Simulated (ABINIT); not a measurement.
# Quasiparticle gap of NaFeN (P6_3mc) in ABINIT, part 3 of 3

Wanted: ground state, empty states, screening and self-energy for NaFeN (P6_3mc).

ABINIT 10.8.3; PBE and many-body steps on it, plane waves. Known limits of the many-body steps: not at the basis limit; mesh may overstate the screening; no spin polarisation; d states lean on the start; coarse k mesh.

So far. Step 3 (Bands along the symmetry lines): The gap is 0.310 eV, as in the run before at this level. Step 4 (Empty states on the mesh, 3×3×1 mesh, 132 bands): On this mesh the gap is 0.586 eV. The earlier step found 0.310 eV, so this mesh misses an edge.

### 5. Screening, 3×3×1 mesh, 120 bands, screening to 130.6 eV

The RPA dielectric matrix is built and inverted for each q.

This step: RPA screening on PBE, plane waves, norm-conserving pseudopotentials.

Input file run.abi:

```
acell 3*1.0 Angstrom
rprim 
  2.979198686698 0.000000000025 0.000000000000
  -1.489599343371 2.580061745589 0.000000000000
  0.000000000000 0.000000000000 9.677590760000
ntypat 3
znucl 11 26 7
natom 6
typat 1 1 2 2 3 3
xred 
  0.666666666667 0.333333333333 0.760690160000
  0.333333333333 0.666666666667 0.260690160000
  -0.000000000000 -0.000000000000 0.518166370000
  -0.000000000000 -0.000000000000 0.018166370000
  0.333333333333 0.666666666667 0.565783470000
  0.666666666667 0.333333333333 0.065783470000
pp_dirpath "pseudos"
pseudos "Na.upf, Fe.upf, N.upf"
ecut 41
ngkpt 3 3 1
nshiftk 1
shiftk 0 0 0
kptopt 1
chksymbreak 0
istwfk *1
occopt 1
irdwfk 1
optdriver 3
nband 120
ecuteps 4.8
inclvkb 2
awtr 1
symchi 1
indata_prefix "in"
outdata_prefix "out"
tmpdata_prefix "tmp"
```

On the command line:

```sh
> OMP_NUM_THREADS=1 mpirun -n 4 abinit run.abi > log
```

Numbers of over 12 decimals in the logs are rounded to 6 here.

The log of the run:

```text
.Version 10.8.3 of ABINIT. v10.8.2 released Aug 2026.

 Symmetries : space group P6_3 m c (#186); Bravais hP (primitive hexag.)
[... echo of the input left out ...]
== DATASET  1 ==================================================================
-   mpi_nproc: 4, omp_nthreads: 1 (-1 if OMP is not activated)

--- !DatasetInfo
iteration_state: {dtset: 1, }
dimensions: {natom: 6, nkpt: 3, mband: 120, nsppol: 1, nspinor: 1, nspden: 1, mpw: 6310, }
cutoff_energies: {ecut:  41.0, pawecutdg:  -1.0, }
electrons: {nelect:   6.00000000E+01, charge:   0.00000000E+00, occopt:   1.00000000E+00, tsmear:   1.00000000E-02, }

 SCREENING: Calculation of the susceptibility and dielectric matrices

 Based on a program developped by R.W. Godby, V. Olevano, G. Onida, and L. Reining.
 Incorporated in ABINIT by V. Olevano, G.-M. Rignanese, and M. Torrent.
.Using double precision arithmetic ; gwpc =  8

[... cell and pseudopotentials left out ...]
--------------------------------------------------------------------------------

 ==== K-mesh for the wavefunctions ====
 Number of points in the irreducible wedge :     3
[... list of points left out ...]
 Together with 12 symmetry operations and time-reversal symmetry
 yields     9 points in the full Brillouin Zone.

 ==== Q-mesh for the screening function ====
 Number of points in the irreducible wedge :     3
[... list of points left out ...]
 Together with 12 symmetry operations and time-reversal symmetry
 yields     9 points in the full Brillouin Zone.

 setmesh: FFT mesh size selected  =    20x   20x   72
          total number of points  =        28800

 vcoul_init : cutoff-mode = AUXILIARY_FUNCTION
 q-points for optical limit:   1
     1)      0.000010    0.000020    0.000030

- screening: taking advantage of time-reversal symmetry
- Maximum band index for partially occupied states nbvw = 30
- Remaining bands to be divided among processors   nbcw = 90
- Number of bands treated by each node ~22

 Number of electrons calculated from density =   60.0000; Expected =   60.0000
 average of density, n =  0.119525
 r_s =    1.2594
 omega_plasma =   33.3491 [eV]

 calculating chi0 at frequencies [eV] :
  1    0.000000E+00    0.000000E+00
  2    0.000000E+00    3.334913E+01

--------------------------------------------------------------------------------
  q-point number  1        q = ( 0.000000, 0.000000, 0.000000) [r.l.u.]
--------------------------------------------------------------------------------
[... chi0 elements left out ...]
 For q-point:  0.000010 0.000020 0.000030
  dielectric constant =  54.6680
  dielectric constant without local fields =  57.7034

  Average fulfillment of the sum rule on Im[epsilon] for q-point    1 :     46.87  [%]
[... wings left out ...]
  q-point number  2        q = ( 0.333333, 0.000000, 0.000000) [r.l.u.]
--------------------------------------------------------------------------------
[... chi0 elements left out ...]
  Average fulfillment of the sum rule on Im[epsilon] for q-point    2 :     45.76  [%]

 [... 1 further q-points ...]
```

Elapsed: 14 s, on 4 MPI ranks of Arm Neoverse V2, shared host; peak memory 0.78 GiB.

Numbers from this step:

```yaml
eps_infinity_with_local_fields_on_this_mesh_along_the_program_s_q_direction: 54.67
the_same_without_local_fields: 57.70
plasma_frequency: 33.35 eV
plane_waves_in_the_screening_matrix: 265
```

Local fields lower ε∞ by 5 %. On a Γ-centred mesh this coarse the value itself is usually too large, while a short band sum pulls it down.

### 6. Self-energy, 3×3×1 mesh, 120 bands, screening to 130.6 eV

The self-energy is evaluated for the states that the input lists, and the levels follow from it, in one-shot runs by the linearised quasiparticle equation.

This step: G0W0 on PBE, plane waves, norm-conserving pseudopotentials.

Edit run.abi of step 5 so:

```diff
@@ -27,8 +27,19 @@
 irdwfk 1
-optdriver 3
+optdriver 4
 nband 120
+gwcalctyp 0
+ecutsigx 41
+symsigma 1
+nkptgw 3
+kptgw 
+  0.3333333333 0.0000000000 0.0000000000
+  0.3333333333 0.3333333333 0.0000000000
+  0.0000000000 0.0000000000 0.0000000000
+bdgw 
+  29 32
+  29 32
+  29 32
 ecuteps 4.8
-inclvkb 2
-awtr 1
-symchi 1
+irdscr 1
+ppmodel 1
 indata_prefix "in"
```

The log of the run:

```text
.Version 10.8.3 of ABINIT. v10.8.2 released Aug 2026.

 Symmetries : space group P6_3 m c (#186); Bravais hP (primitive hexag.)
[... echo of the input left out ...]
== DATASET  1 ==================================================================
-   mpi_nproc: 4, omp_nthreads: 1 (-1 if OMP is not activated)

--- !DatasetInfo
iteration_state: {dtset: 1, }
dimensions: {natom: 6, nkpt: 3, mband: 120, nsppol: 1, nspinor: 1, nspden: 1, mpw: 6310, }
cutoff_energies: {ecut:  41.0, pawecutdg:  -1.0, }
electrons: {nelect:   6.00000000E+01, charge:   0.00000000E+00, occopt:   1.00000000E+00, tsmear:   1.00000000E-02, }

 SIGMA: Calculation of the GW corrections

 Based on a program developped by R.W. Godby, V. Olevano, G. Onida, and L. Reining.
 Incorporated in ABINIT by V. Olevano, G.-M. Rignanese, and M. Torrent.
.Using double precision arithmetic ; gwpc =  8

[... cell and pseudopotentials left out ...]
--------------------------------------------------------------------------------

 ==== K-mesh for the wavefunctions ====
 Number of points in the irreducible wedge :     3
[... list of points left out ...]
 Together with 12 symmetry operations and time-reversal symmetry
 yields     9 points in the full Brillouin Zone.

 ==== Q-mesh for screening function ====
 Number of points in the irreducible wedge :     3
[... list of points left out ...]
 Together with 12 symmetry operations and time-reversal symmetry
 yields     9 points in the full Brillouin Zone.

 vcoul_init : cutoff-mode = AUXILIARY_FUNCTION
 q-points for optical limit:   1
     1)      0.000010    0.000020    0.000030
 setmesh: FFT mesh size selected  =    30x   30x  108
          total number of points  =        97200

 Number of electrons calculated from density =   60.0000; Expected =   60.0000
 average of density, n =  0.119525
 r_s =    1.2594
 omega_plasma =   33.3491 [eV]

 === KS Band Gaps ===
  >>>> For spin  1
   Minimum direct gap =   0.6488 [eV], located at k-point      :   0.3333  0.3333  0.0000
   Fundamental gap    =   0.5861 [eV], Top of valence bands at :   0.3333  0.0000  0.0000
                                       Bottom of conduction at :   0.3333  0.3333  0.0000
 SIGMA fundamental parameters:
 PLASMON POLE MODEL  1
 number of plane-waves for SigmaX                 6287
 number of plane-waves for SigmaC and W            265
 number of plane-waves for wavefunctions          6287
 number of bands                                   120
 number of independent spin polarizations            1
 number of spinorial components                      1
 number of k-points in IBZ                           3
 number of q-points in IBZ                           3
 number of symmetry operations                      12
 number of k-points in BZ                            9
 number of q-points in BZ                            9
 number of frequencies for dSigma/dE                 9
 frequency step for dSigma/dE [eV]                0.25
 number of omega for Sigma on real axis              0
 max omega for Sigma on real axis  [eV]           0.00
 zcut for avoiding poles [eV]                     0.10

 EPSILON^-1 parameters (SCR file):
 dimension of the eps^-1 matrix on file            265
 dimension of the eps^-1 matrix used               265
 number of plane-waves for wavefunctions          6287
 number of bands                                   120
 number of q-points in IBZ                           3
 number of frequencies                               2
 number of real frequencies                          1
 number of imag frequencies                          1

 matrix elements of self-energy operator (all in [eV])

 Perturbative Calculation

--- !SelfEnergy_ee
iteration_state: {dtset: 1, }
kpoint     : [   0.333,    0.000,    0.000, ]
spin       : 1
KS_gap     :    1.449
QP_gap     :    1.720
Delta_QP_KS:    0.271
data: !SigmaeeData |
     Band     E0 <VxcDFT>   SigX SigC(E0)      Z dSigC/dE  Sig(E)    E-E0       E
       29   6.196 -21.567 -23.961   3.283   0.720  -0.389 -20.928   0.639   6.836
       30   6.501 -22.992 -24.852   2.937   0.715  -0.398 -22.222   0.770   7.271
       31   7.950 -23.846 -19.777  -2.609   0.713  -0.402 -22.805   1.041   8.991
       32   8.172 -24.848 -20.756  -2.501   0.709  -0.411 -23.721   1.127   9.300

--- !SelfEnergy_ee
iteration_state: {dtset: 1, }
kpoint     : [   0.333,    0.333,    0.000, ]
spin       : 1
KS_gap     :    0.649
QP_gap     :    1.066
Delta_QP_KS:    0.418
data: !SigmaeeData |
     Band     E0 <VxcDFT>   SigX SigC(E0)      Z dSigC/dE  Sig(E)    E-E0       E
       29   6.438 -24.431 -27.944   4.725   0.701  -0.426 -23.580   0.850   7.289
       30   6.438 -24.431 -27.944   4.725   0.701  -0.426 -23.580   0.850   7.289
       31   7.087 -26.403 -21.690  -2.900   0.699  -0.430 -25.135   1.268   8.355
       32   7.087 -26.403 -21.690  -2.900   0.699  -0.430 -25.135   1.268   8.355

--- !SelfEnergy_ee
iteration_state: {dtset: 1, }
kpoint     : [   0.000,    0.000,    0.000, ]
spin       : 1
KS_gap     :    2.449
QP_gap     :    2.357
Delta_QP_KS:   -0.092
data: !SigmaeeData |
     Band     E0 <VxcDFT>   SigX SigC(E0)      Z dSigC/dE  Sig(E)    E-E0       E
       29   6.157 -27.306 -31.487   5.790   0.682  -0.465 -26.208   1.098   7.255
       30   6.157 -27.306 -31.487   5.790   0.682  -0.465 -26.208   1.098   7.255
       31   8.606 -22.943 -19.386  -2.169   0.725  -0.379 -21.937   1.006   9.612
       32   9.320 -16.608 -12.111  -3.632   0.749  -0.334 -15.960   0.648   9.968

 New Fermi energy :        2.830144E-01 Ha ,    7.701214E+00 eV

 === QP Band Gaps ===
  >>>> For spin  1
   Minimum direct gap =   1.0664 [eV], located at k-point      :   0.3333  0.3333  0.0000
   Fundamental gap    =   1.0664 [eV], Top of valence bands at :   0.3333  0.3333  0.0000
                                       Bottom of conduction at :   0.3333  0.3333  0.0000

== END DATASET(S) ==============================================================
================================================================================

 -outvars: echo values of variables after computation  --------
           etotal      0.0000000000E+00
            nband         120
             nkpt           3
          spgroup         186
 [... the other variables as echoed above ...]

 Calculation completed.
```

Wall time 8.6 s (4 MPI ranks); peak memory 0.66 GiB.

This step gave:

- G0W0 gap on the points computed: 1.066 eV
- starting gap on the mesh: 0.5861 eV
- k of the valence top: 0.3333, 0.3333, 0
- k of the conduction bottom: 0.3333, 0.3333, 0
- Z at the valence top: 0.701
- Z at the conduction bottom: 0.699
- least direct G0W0 gap on the computed points: 1.066 eV

The gap on the mesh goes from 0.59 eV to 1.07 eV, a correction of +0.48 eV. The start differs from the 0.31 eV found before because the two sample other k points.

Limits: finite bands, cutoff and mesh; no spin polarisation; d states lean on the start; coarse k mesh. v1 is the top filled band, c1 the lowest empty one. Levels before and after the correction, in eV, zero at the valence-band top of each column:

```csv
,conduction bottom,valence top
Kohn-Sham,0.59,0.00
G0W0,1.07,0.00
```

```csv
,level,energy (eV)
Kohn-Sham,(0.333 0.333 0) v2-v1,-0.063
Kohn-Sham,(0.333 0.333 0) c1-c2,0.586
G0W0,(0.333 0.333 0) v2-v1,0.000
G0W0,(0.333 0.333 0) c1-c2,1.066
```

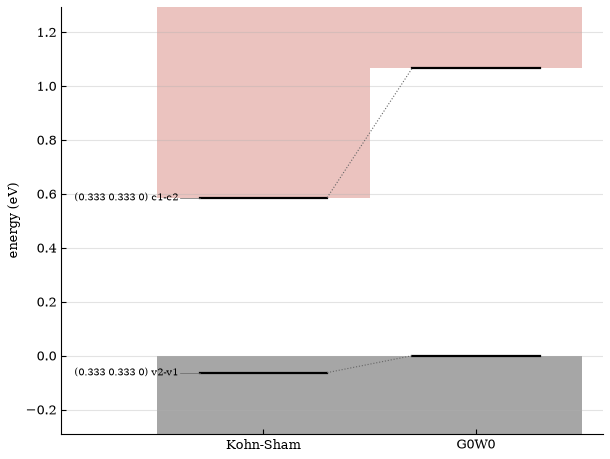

Levels before and after the correction. Shaded: valence and conduction bands.

### 7. Where the time went

Times are wall times on the hardware named with each run, good to a factor of about two.

```csv
step,time,share,memory (GiB)
ground state,38 s,21 %,0.41
bands along the symmetry lines,98 s,54 %,0.56
empty states on the mesh,22 s,12 %,0.29
screening,14 s,7 %,0.78
self-energy,8.6 s,5 %,0.66
```

### 8. Summary of results

- PBE gap: 0.31 eV, indirect
- G0W0 gap on the mesh: 1.07 eV
- G0W0 gap over the zone (rigid shift): 0.79 eV
- GW settings: 3×3×1 mesh, 120 bands, screening to 130.6 eV, Godby-Needs plasmon pole
- known limits: not at the basis limit; mesh may overstate the screening; no spin polarisation; d states lean on the start; coarse k mesh

**Reading.** G0W0 moves the gap on the mesh from 0.59 eV to 1.07 eV (+0.48 eV), with Z of 0.70 and 0.70 at the edges. The mesh misses the band edges by 0.28 eV in all; a rigid shift gives 0.79 eV for the zone. Local fields lower the RPA ε∞ on this mesh from 57.70 to 54.67; a Γ-centred mesh this coarse tends to raise both, most where the direct gap is narrow, while a short band sum lowers them. The dearest step here is «bands along the symmetry lines». Bands and cutoff are finite, so the gap is not at the basis limit. The miss can reach some tenths of an eV and take either sign; the mesh is an error of its own. A denser mesh or path gives a starting gap of 0.31 eV: the GW mesh misses a band edge, so its gaps are not the fundamental one. The 3×3×1 mesh is coarse for this cell, which bears on the long-range parts of exchange and screening. The RPA ε∞ on this mesh reaches over 25; with a narrow direct gap a coarse mesh can overstate it, and the correction is then too small. The runs have no spin polarisation. For a closed low-spin shell that is the natural state; where a d or f shell is open it is a constraint, and the gap is then not the crystal's own. With d states at the gap, one-shot GW leans hard on its start.

[Paths, hosts, dates, memory and timing lines, banners, echoed tables and standing remarks are left out of the program output.]

[Logs are printed without paths, hosts, clocks, repeated set-up lines and the standing remarks that a program may print on its own settings, such as how far it seeks lower states.]

[Runs of the session that timed out or met a known fault of the program may be left out.]

[Hosts, paths, dates, database ids (printed as entryN), source tags and the programs' standing remarks are cut or masked in the printed files.]

[G0W0 gaps are taken among the corrected bands and points alone; a level outside them can change the order at an edge.]

[Where the unnamed code stands beside ABINIT at settings called matched, ABINIT's density can come from a denser mesh and the files from another edition; pairs whose starting gaps differed by over 0.03 eV were left out, so agreement reads better than it is.]
